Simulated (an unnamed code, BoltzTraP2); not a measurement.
# Strain and the band edges of RbGdS2

What does a small strain do to the gap and valleys of RbGdS2?

Program: the unnamed code. Level of theory: DFT PBEsol+U, scalar-relativistic, plane waves, PAW. Results are calculated unless marked as measured.

**1. The structure**

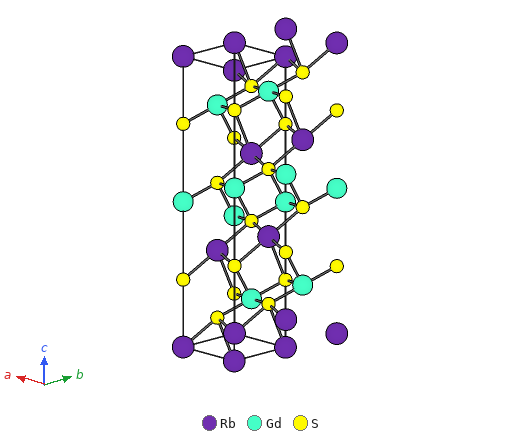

Start, viewed from a free direction; rubidium purple, gadolinium teal, sulfur yellow. 1×2×1 cells are drawn. This picture shows the conventional cell, with its axes. Bonds to atoms that aren't drawn are left out. Some periodic images of atoms are drawn too.

**2. The cell as tabulated**

The cell keeps its given size, so that the results do not carry the functional's error in volume. The ions relax in it.

input.yaml reads:

```yaml
crystal:
  lattice:
    - [2.055, 1.186455, 7.633333]
    - [-2.055, 1.186455, 7.633333]
    - [0.0, -2.37291, 7.633333]
  atoms:
    - { symbol: Rb, position: [1.0, 0.0, 0.0] }
    - { symbol: Gd, position: [0.5, 0.5, 0.5], spin: 7.68 }
    - { symbol: S, position: [0.232, 0.232, 0.232] }
    - { symbol: S, position: [0.768, 0.768, 0.768] }
kpoints:
  mp_grid: { grid: [9, 9, 9] }
hamiltonian:
  xc: pbesol
  hubbard: { sites: [{ species: Gd, l: f, u_eff: 6.0 }] }
scf:
  occupations: { method: gaussian, width: 0.02 }
output:
  forces: true
  stress: true
  eigenvalues: true
  populations: true
magnetization:
  spin_polarized: true
relax:
  adjacent_minimum: "off"
  f_tol: 0.001
  max_steps: 60
```

Started as:

```console
$ dft run input.yaml --threads 2 --pin off --max-ram 5120MiB --backend cpu --events-out ev --progress --plain --runs-dir out
```

Numbers of over 12 decimals in the logs are rounded to 6 here.

What it wrote:

```text
[...]
- { symbol: Gd, position: [0.500000, 0.500000, 0.500000] }
    - { symbol: S, position: [0.230982, 0.230982, 0.230982] }
    - { symbol: S, position: [0.769018, 0.769018, 0.769018] }
--- Löwdin populations: 4 sites ---
  site symbol       q [e]    m [muB]
     0     Rb      8.2488    -0.0017
     1     Gd     17.3794     7.0867
     2      S      6.6220    -0.0455
     3      S      6.6220    -0.0455
  spilling = 0.003279 (of n_electrons = 39.000000)
[key lines of the parts left out:]
SCF converged after 4 iterations
Magnetization: 7.0000 μB (23.0000 up, 16.0000 down)
Free energy (F): -14222.088819 eV
Fermi energy:    7.367929 eV
P = ⅓ Tr σ = -1.2751 GPa (-12.751 kbar)
```

Run time: 87 s. Hardware: 2 threads of Intel Xeon Platinum 8259CL at 2.50GHz (Skylake/Cascade Lake), shared host; peak memory 0.97 GiB; 2.7 min of CPU time.

The steps of the relaxation:

| step | energy less that of the first step (eV) | largest force component (eV/Å) |
| --- | --- | --- |
| 1 | 0.0000 | 0.1786 |
| 2 | -0.0006 | 0.1660 |
| 3 | -0.0042 | 0.0005 |
| 4 | -0.0042 | 0.0005 |

The run keeps the 12 symmetry operations that it works with, so distortions that break them were not tested.

The atoms that moved most (Å):

| atom | dx | dy | dz | length |
| --- | --- | --- | --- | --- |
| S3 | 0.000 | 0.000 | -0.023 | 0.023 |
| S4 | 0.000 | 0.000 | 0.023 | 0.023 |

Final coordinates:

```cif
data_structure
_symmetry_space_group_name_H-M 'P 1'
_symmetry_Int_Tables_number 1
_cell_length_a 7.9937
_cell_length_b 7.9937
_cell_length_c 7.9937
_cell_angle_alpha 29.794
_cell_angle_beta 29.794
_cell_angle_gamma 29.794
_cell_volume 111.67
loop_
_atom_site_label
_atom_site_type_symbol
_atom_site_fract_x
_atom_site_fract_y
_atom_site_fract_z
_atom_site_occupancy
Rb1 Rb 0.00000 0.00000 0.00000 1
Gd2 Gd 0.50000 0.50000 0.50000 1
S3 S 0.23098 0.23098 0.23098 1
S4 S 0.76902 0.76902 0.76902 1
```

Numbers from this step:

| Item | Value |
| --- | --- |
| free energy | -14222.0888 eV |
| magnetization | 7.000 μB |
| absolute magnetization | 7.184 μB |
| site moments | -0.001574, 6.983, -0.03783, -0.03783 μB |
| pressure | -1.275 GPa |
| energy per atom | -3555.5222 eV |
| volume per atom | 27.92 Å³ |
| gap by spin | 1.968, 2.523 eV |
| VBM k | 0, 0, 0 |
| CBM k | 0.1111, -0.4444, -0.4444 |
| gap on the ground-state mesh | 1.968 eV |
| direct gap on the ground-state mesh | 2.578 eV |

The relaxation ends 1.0 meV an atom lower, with a largest force component of 5.3e-4 eV/Å.

**3. Effective masses**

The curvature is taken from levels at small steps around each extremum, in 13 directions and at two step lengths.

input.yaml reads:

```yaml
crystal:
  lattice:
    - [2.0550001704, 1.1864549016, 7.633333]
    - [-2.0550001704, 1.1864549016, 7.633333]
    - [0.0, -2.3729098032, 7.633333]
  atoms:
    - { symbol: Rb, position: [1.0, 0.0, 0.0] }
    - { symbol: Gd, position: [0.5, 0.5, 0.5], spin: 7.68 }
    - { symbol: S, position: [0.230982045, 0.230982045, 0.230982045] }
    - { symbol: S, position: [0.769017955, 0.769017955, 0.769017955] }
kpoints:
  mp_grid: { grid: [9, 9, 9] }
hamiltonian:
  xc: pbesol
  hubbard: { sites: [{ species: Gd, l: f, u_eff: 6.0 }] }
scf:
  occupations: { method: gaussian, width: 0.01 }
  n_extra_bands: 10
output:
  eigenvalues: true
  populations: true
  eigenstates:
    kpoints:
      - [0.0, -0.5, -0.5]
      - [0.002616507, -0.502616507, -0.5]
      - [0.001510641, -0.498489359, -0.503021283]
      - [0.009719061, -0.490280939, -0.490280939]
      - [0.002918335, -0.500781965, -0.502136369]
      - [0.000781965, -0.502918335, -0.497863631]
      - [0.008722564, -0.494977736, -0.493127586]
      - [-0.005022264, -0.508722564, -0.506872414]
      [... 98 more points cut here ...]
magnetization:
  spin_polarized: true
checkpoint:
  read: start.run
  write: ck
  compress: false
  write_wavefunctions: false
  write_every: 100000
```

What it wrote:

```text
[...]
k-point 84 ↓: bands = [... 16 lower, 9.7296, 10.3198, 10.3874, 10.6223, 10.7174, 10.7290, 10.7503, 10.8436, ... 6 higher]
Occupation matrices written to <dir>
--- Löwdin populations: 4 sites ---
  site symbol       q [e]    m [muB]
     0     Rb      8.2488    -0.0017
     1     Gd     17.3794     7.0867
     2      S      6.6220    -0.0455
     3      S      6.6220    -0.0455
  spilling = 0.003279 (of n_electrons = 39.000000)
[key lines of the parts left out:]
SCF converged after 2 iterations
Magnetization: 7.0000 μB (23.0000 up, 16.0000 down)
Free energy (F): -14222.088852 eV
Fermi energy:    7.368018 eV
```

Run time: 26 s. Hardware: 2 threads; peak memory 0.87 GiB.

This step gave:

| Item | Value |
| --- | --- |
| free energy | -14222.0889 eV |
| gap | 1.939 eV |
| least direct gap at the extrema | 2.567 eV |

Principal masses from central differences at 0.008 and 0.03 1/Å; none where several bands meet, where no mass tensor could be fitted or where the gap at the point is too small for a parabola. Band extrema:

| band | point | k1 | k2 | k3 | valleys in the zone | degeneracy | E - E_VBM (eV) | direct gap there (eV) | m1 (m_e) | m2 (m_e) | m3 (m_e) | DOS mass of one valley (m_e) | conductivity mass (m_e) | non-parabolicity (1/eV) |
| --- | --- | --- | --- | --- | --- | --- | --- | --- | --- | --- | --- | --- | --- | --- |
| conduction | F | 0 | -0.5 | -0.5 | 3 | 1 | 1.939 | 2.567 | 0.312 | 0.535 | 1.75 | 0.663 | 0.531 | - |
| valence | Γ | 0 | 0 | 0 | 1 | 2 | 0 | 3.057 | - | - | - | - | - | - |

The refined gap is 1.939 eV, 29 meV under the value on the ground-state mesh, which misses an extremum. Spin–orbit coupling is left out, and with these heavy atoms it can move the edges and change the masses.

**4. Strained cell: uniform, +0.5 %**

Uniform scaling of the cell gives the volume potentials and the stiffness against it.

The cell differs from the one that the last finished run ended in (a 7.994 → 8.034 Å, b 7.994 → 8.034 Å, c 7.994 → 8.034 Å).

input.yaml reads:

```yaml
crystal:
  lattice:
    - [2.0652751713, 1.1923871761, 7.671499665]
    - [-2.0652751713, 1.1923871761, 7.671499665]
    - [0.0, -2.3847743522, 7.671499665]
  atoms:
    - { symbol: Rb, position: [1.0, 0.0, 0.0] }
    - { symbol: Gd, position: [0.5, 0.5, 0.5], spin: 7.68 }
    - { symbol: S, position: [0.230982045, 0.230982045, 0.230982045] }
    - { symbol: S, position: [0.769017955, 0.769017955, 0.769017955] }
kpoints:
  mp_grid: { grid: [6, 6, 6] }
hamiltonian:
  xc: pbesol
  hubbard: { sites: [{ species: Gd, l: f, u_eff: 6.0 }] }
scf:
  occupations: { method: gaussian, width: 0.01 }
  n_extra_bands: 8
output:
  forces: true
  stress: true
  eigenvalues: true
  populations: true
  eigenstates:
    kpoints: [[0.0, 0.5, 0.5], [0.5, 0.0, 0.5], [0.5, 0.5, 0.0], [0.0, 0.0, 0.0]]
  write_potential: true
  volumetric_format: npy
magnetization:
  spin_polarized: true
relax:
  adjacent_minimum: "off"
  f_tol: 0.002
  max_steps: 30
```

What it wrote:

```text
[...]
- { symbol: Gd, position: [0.500000, 0.500000, 0.500000] }
    - { symbol: S, position: [0.230542, 0.230542, 0.230542] }
    - { symbol: S, position: [0.769458, 0.769458, 0.769458] }
--- Löwdin populations: 4 sites ---
  site symbol       q [e]    m [muB]
     0     Rb      8.2495    -0.0017
     1     Gd     17.3653     7.0863
     2      S      6.6286    -0.0453
     3      S      6.6286    -0.0453
  spilling = 0.003283 (of n_electrons = 39.000000)
[key lines of the parts left out:]
SCF converged after 4 iterations
Magnetization: 7.0000 μB (23.0000 up, 16.0000 down)
Free energy (F): -14222.071227 eV
Fermi energy:    7.214279 eV
P = ⅓ Tr σ = -1.8344 GPa (-18.344 kbar)
```

The job ended after 31 s (2 threads; peak memory 0.67 GiB; 60 s of CPU time).

Relaxation path:

| step | energy less that of the first step (eV) | largest force component (eV/Å) |
| --- | --- | --- |
| 1 | 0.0000 | 0.0753 |
| 2 | -0.0002 | 0.0665 |
| 3 | -0.0008 | 0.0001 |
| 4 | -0.0008 | 0.0001 |

The run keeps the 12 symmetry operations that it works with, so distortions that break them were not tested.

The atoms that moved most (Å):

| atom | dx | dy | dz | length |
| --- | --- | --- | --- | --- |
| S4 | 0.000 | 0.000 | 0.010 | 0.010 |
| S3 | 0.000 | 0.000 | -0.010 | 0.010 |

The relaxed structure:

```cif
data_structure
_symmetry_space_group_name_H-M 'P 1'
_symmetry_Int_Tables_number 1
_cell_length_a 8.0336
_cell_length_b 8.0336
_cell_length_c 8.0336
_cell_angle_alpha 29.794
_cell_angle_beta 29.794
_cell_angle_gamma 29.794
_cell_volume 113.35
loop_
_atom_site_label
_atom_site_type_symbol
_atom_site_fract_x
_atom_site_fract_y
_atom_site_fract_z
_atom_site_occupancy
Rb1 Rb 0.00000 0.00000 0.00000 1
Gd2 Gd 0.50000 0.50000 0.50000 1
S3 S 0.23054 0.23054 0.23054 1
S4 S 0.76946 0.76946 0.76946 1
```

From the run's Fermi level; bands 1 to 39 are filled; both spin channels merged, filled and empty levels each in order. Levels at the listed points:

| k1 | k2 | k3 | band 37 (eV) | band 38 (eV) | band 39 (eV) | band 40 (eV) | band 41 (eV) | band 42 (eV) |
| --- | --- | --- | --- | --- | --- | --- | --- | --- |
| 0 | 0.5 | 0.5 | -1.672 | -1.64 | -1.604 | 0.9866 | 1.357 | 3.184 |
| 0.5 | 0 | 0.5 | -1.672 | -1.64 | -1.604 | 0.9866 | 1.357 | 3.184 |
| 0.5 | 0.5 | 0 | -1.672 | -1.64 | -1.604 | 0.9866 | 1.357 | 3.184 |
| 0 | 0 | 0 | -1.166 | -0.9865 | -0.9865 | 2.068 | 2.068 | 2.13 |

The pressure is -1.83 GPa.

First to last step the energy falls by 0.001 eV; the largest move, 0.010 Å, is that of S4 and 1 other atom alike.

**5. Strained cell: uniform, -0.5 %**

The opposite sign, so that central differences cancel the even orders.

The cell differs from the one that the last finished run ended in (a 8.034 → 7.954 Å, b 8.034 → 7.954 Å, c 8.034 → 7.954 Å).

input.yaml, as its differences from that of step 4:

```diff
@@ -2,5 +2,5 @@
   lattice:
-    - [2.0652751713, 1.1923871761, 7.671499665]
-    - [-2.0652751713, 1.1923871761, 7.671499665]
-    - [0.0, -2.3847743522, 7.671499665]
+    - [2.0447251696, 1.1805226271, 7.595166335]
+    - [-2.0447251696, 1.1805226271, 7.595166335]
+    - [0.0, -2.3610452542, 7.595166335]
   atoms:
```

What it wrote:

```text
[...]
Crystal: 4 atoms, lattice volume = 110.001 Å³
Basis set: ecut = 420 eV, 2161 PW (Γ), FFT grids on a1−a2, a2, −a2+a3, exchange–correlation on 60×108×60 points (8 copies of the dense FFT grid, shifted against one another)
Bands: 28, of which v1, the nominal top of the filled ones, is band 20 counted from 1 (19 counted from 0)
[...]
- { symbol: Gd, position: [0.500000, 0.500000, 0.500000] }
    - { symbol: S, position: [0.231408, 0.231408, 0.231408] }
    - { symbol: S, position: [0.768592, 0.768592, 0.768592] }
--- Löwdin populations: 4 sites ---
  site symbol       q [e]    m [muB]
     0     Rb      8.2480    -0.0017
     1     Gd     17.3922     7.0858
     2      S      6.6160    -0.0450
     3      S      6.6160    -0.0450
  spilling = 0.003280 (of n_electrons = 39.000000)
[key lines of the parts left out:]
SCF converged after 4 iterations
Magnetization: 7.0000 μB (23.0000 up, 16.0000 down)
Free energy (F): -14222.097595 eV
Fermi energy:    7.496891 eV
P = ⅓ Tr σ = -0.6548 GPa (-6.548 kbar)
```

The job ended after 31 s (2 threads; peak memory 0.67 GiB; 59 s of CPU time).

Relaxation path:

| step | energy less that of the first step (eV) | largest force component (eV/Å) |
| --- | --- | --- |
| 1 | 0.0000 | 0.0766 |
| 2 | 0.0000 | 0.0747 |
| 3 | -0.0007 | 0.0001 |
| 4 | -0.0007 | 0.0001 |

Forces are held to the 12 operations that the run works with; a distortion that breaks them can't arise in this run.

The relaxed structure:

```xyz
4
Lattice="2.0447 1.1805 7.5952 -2.0447 1.1805 7.5952 0.0000 -2.3610 7.5952" Properties=species:S:1:pos:R:3 pbc="T T T"
Rb    2.0447    1.1805    7.5952
Gd    0.0000    0.0000   11.3927
S     0.0000    0.0000    5.2727
S     0.0000    0.0000   17.5128
```

From the run's Fermi level; bands 1 to 39 are filled; both spin channels merged, filled and empty levels each in order. Levels at the listed points:

| k1 | k2 | k3 | band 37 (eV) | band 38 (eV) | band 39 (eV) | band 40 (eV) | band 41 (eV) | band 42 (eV) |
| --- | --- | --- | --- | --- | --- | --- | --- | --- |
| 0 | 0.5 | 0.5 | -1.639 | -1.599 | -1.589 | 0.9513 | 1.317 | 3.27 |
| 0.5 | 0 | 0.5 | -1.639 | -1.599 | -1.589 | 0.9513 | 1.317 | 3.27 |
| 0.5 | 0.5 | 0 | -1.639 | -1.599 | -1.589 | 0.9513 | 1.317 | 3.27 |
| 0 | 0 | 0 | -1.142 | -0.9512 | -0.9512 | 2.107 | 2.107 | 2.225 |

The pressure is -0.65 GPa.

**6. Strained cell: along x, +0.5 %**

A stretch along x gives the potentials and stresses for that axis.

The cell differs from the one that the last finished run ended in (a 7.954 → 7.996 Å, b 7.954 → 7.996 Å, c 7.954 → 7.994 Å).

input.yaml, as its differences from that of step 5:

```diff
@@ -2,5 +2,5 @@
   lattice:
-    - [2.0447251696, 1.1805226271, 7.595166335]
-    - [-2.0447251696, 1.1805226271, 7.595166335]
-    - [0.0, -2.3610452542, 7.595166335]
+    - [2.0652751713, 1.1864549016, 7.633333]
+    - [-2.0652751713, 1.1864549016, 7.633333]
+    - [0.0, -2.3729098032, 7.633333]
   atoms:
```

What it wrote:

```text
[...]
Crystal: 4 atoms, lattice volume = 112.226 Å³
Basis set: ecut = 420 eV, 2197 PW (Γ), FFT grids on a1−a2, a2, −a2+a3, exchange–correlation on 60×108×60 points (8 copies of the dense FFT grid, shifted against one another)
Bands: 28, of which v1, the nominal top of the filled ones, is band 20 counted from 1 (19 counted from 0)
[...]
- { symbol: Gd, position: [0.5, 0.5, 0.5] }
    - { symbol: S, position: [0.230620, 0.230620, 0.231269] }
    - { symbol: S, position: [0.769380, 0.769380, 0.768731] }
--- Löwdin populations: 4 sites ---
  site symbol       q [e]    m [muB]
     0     Rb      8.2493    -0.0017
     1     Gd     17.3732     7.0860
     2      S      6.6248    -0.0452
     3      S      6.6248    -0.0452
  spilling = 0.003281 (of n_electrons = 39.000000)
[key lines of the parts left out:]
SCF converged after 3 iterations
Magnetization: 7.0000 μB (23.0000 up, 16.0000 down)
Free energy (F): -14222.082267 eV
Fermi energy:    7.308872 eV
P = ⅓ Tr σ = -1.4663 GPa (-14.663 kbar)
```

It took 63 s on 2 threads; peak memory 0.86 GiB.

No atom moved by 0.005 Å in the relaxation.

From the run's Fermi level; bands 1 to 39 are filled; both spin channels merged, filled and empty levels each in order. Levels at the listed points:

| k1 | k2 | k3 | band 37 (eV) | band 38 (eV) | band 39 (eV) | band 40 (eV) | band 41 (eV) | band 42 (eV) |
| --- | --- | --- | --- | --- | --- | --- | --- | --- |
| 0 | 0.5 | 0.5 | -1.663 | -1.627 | -1.601 | 0.9739 | 1.343 | 3.207 |
| 0.5 | 0 | 0.5 | -1.663 | -1.627 | -1.601 | 0.9739 | 1.343 | 3.207 |
| 0.5 | 0.5 | 0 | -1.663 | -1.65 | -1.594 | 0.9729 | 1.341 | 3.207 |
| 0 | 0 | 0 | -1.156 | -0.9911 | -0.9729 | 2.056 | 2.087 | 2.183 |

**7. Strained cell: along x, -0.5 %**

The same strain reversed: the difference of the two runs gives the linear term.

The cell differs from the one that the last finished run ended in (γ 29.9 → 29.7°; other edges change by under 0.2 %).

input.yaml, as its differences from that of step 6:

```diff
@@ -2,4 +2,4 @@
   lattice:
-    - [2.0652751713, 1.1864549016, 7.633333]
-    - [-2.0652751713, 1.1864549016, 7.633333]
+    - [2.0447251696, 1.1864549016, 7.633333]
+    - [-2.0447251696, 1.1864549016, 7.633333]
     - [0.0, -2.3729098032, 7.633333]
```

What it wrote:

```text
[...]
Crystal: 4 atoms, lattice volume = 111.110 Å³
Basis set: ecut = 420 eV, 2181 PW (Γ), FFT grids on a1−a2, a2, −a2+a3, exchange–correlation on 60×108×60 points (8 copies of the dense FFT grid, shifted against one another)
Bands: 28, of which v1, the nominal top of the filled ones, is band 20 counted from 1 (19 counted from 0)
[...]
- { symbol: Gd, position: [0.5, 0.5, 0.5] }
    - { symbol: S, position: [0.231342, 0.231342, 0.230668] }
    - { symbol: S, position: [0.768658, 0.768658, 0.769332] }
--- Löwdin populations: 4 sites ---
  site symbol       q [e]    m [muB]
     0     Rb      8.2483    -0.0017
     1     Gd     17.3840     7.0861
     2      S      6.6199    -0.0451
     3      S      6.6199    -0.0451
  spilling = 0.003279 (of n_electrons = 39.000000)
[key lines of the parts left out:]
SCF converged after 3 iterations
Magnetization: 7.0000 μB (23.0000 up, 16.0000 down)
Free energy (F): -14222.091435 eV
Fermi energy:    7.408604 eV
P = ⅓ Tr σ = -1.0616 GPa (-10.616 kbar)
```

It took 59 s on 2 threads; peak memory 0.86 GiB.

Hardly anything moved in the relaxation; the energy changed by under 0.2 meV an atom.

From the run's Fermi level; bands 1 to 39 are filled; both spin channels merged, filled and empty levels each in order. Levels at the listed points:

| k1 | k2 | k3 | band 37 (eV) | band 38 (eV) | band 39 (eV) | band 40 (eV) | band 41 (eV) | band 42 (eV) |
| --- | --- | --- | --- | --- | --- | --- | --- | --- |
| 0 | 0.5 | 0.5 | -1.658 | -1.621 | -1.602 | 0.9558 | 1.323 | 3.239 |
| 0.5 | 0 | 0.5 | -1.658 | -1.621 | -1.602 | 0.9558 | 1.323 | 3.239 |
| 0.5 | 0.5 | 0 | -1.639 | -1.609 | -1.598 | 0.9564 | 1.324 | 3.239 |
| 0 | 0 | 0 | -1.144 | -0.9745 | -0.9558 | 2.075 | 2.11 | 2.178 |

[end of part 1 of 2]

[Launcher and loader lines and one remark on files are left out of these logs.]

[Logs are printed without paths, hosts, clocks, repeated set-up lines and the standing remarks that a program may print on its own settings, such as how far it seeks lower states.]

[Hosts, paths, dates, database ids (printed as entryN), source tags and the programs' standing remarks are cut or masked in the printed files.]
